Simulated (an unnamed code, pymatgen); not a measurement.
# Which functional gets the lattice constants of NiSi right?

NiSi, orthorhombic, space group Pnma (No. 62), with a = 5.173 Å, b = 3.338 Å and c = 5.605 Å, as measured (doi:10.1107/S1600576715020087). The cell and the atoms were relaxed at zero pressure with eight functionals in the unnamed code.

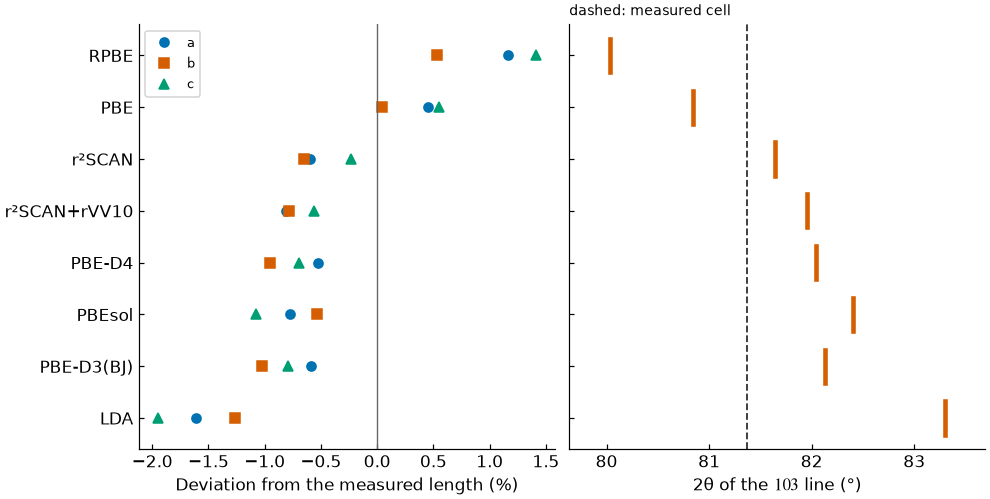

PBE comes closest to the measured volume (+1.0 %); LDA gives the smallest cell (−4.8 %) and RPBE the largest (+3.1 %). LDA, PBEsol and PBE follow in their usual order: LDA binds most strongly, PBE least. The dispersion correction in PBE-D3(BJ) makes the cell's volume 3.4 % smaller than with PBE alone. In a powder pattern that matters: with Cr Kα radiation (2.2910 Å) the (103) line stands at 81.37° for the measured cell and between 80.03° and 83.30° for the computed ones. The computed cells leave out thermal expansion and zero-point motion, which usually make a real cell slightly larger; the temperature of the measurement isn't recorded.

```
  functional  a (Å)  b (Å)  c (Å)  volume (%)
    measured  5.173  3.338  5.605            
         LDA  5.090  3.296  5.496        −4.8
  PBE-D3(BJ)  5.143  3.304  5.560        −2.4
      PBEsol  5.133  3.320  5.545        −2.4
      PBE-D4  5.146  3.306  5.566        −2.2
r²SCAN+rVV10  5.131  3.312  5.574        −2.1
      r²SCAN  5.142  3.317  5.592        −1.5
         PBE  5.196  3.340  5.636        +1.0
        RPBE  5.233  3.356  5.684        +3.1
```

Measured cost of the runs behind these results (SiNi), all on 4 threads of Intel Xeon Platinum 8488C (Sapphire Rapids), shared host:

| program | run | level | atoms | k-mesh | cutoff | wall time |
| --- | --- | --- | --- | --- | --- | --- |
| pymatgen | X-ray powder pattern | – | – | – | – | 2.5 s |
| unnamed code | cell relaxation | PBE, spin-polarised | 8 | 7×10×6 | 420 eV | 58 s |
| unnamed code | cell relaxation | LDA, spin-polarised | 8 | 7×10×6 | 420 eV | 92 s |
| unnamed code | cell relaxation | PBEsol, spin-polarised | 8 | 7×10×6 | 420 eV | 64 s |
| unnamed code | cell relaxation | PBE-D3(BJ), spin-polarised | 8 | 7×10×6 | 420 eV | 55 s |
| unnamed code | cell relaxation | PBE-D4, spin-polarised | 8 | 7×10×6 | 420 eV | 61 s |
| unnamed code | cell relaxation | RPBE, spin-polarised | 8 | 7×10×6 | 420 eV | 72 s |
| unnamed code | cell relaxation | r2SCAN, spin-polarised | 8 | 7×10×6 | 500 eV | 2.4 min |
| unnamed code | cell relaxation | r2SCAN+rVV10, spin-polarised | 8 | 7×10×6 | 500 eV | 4.2 min |
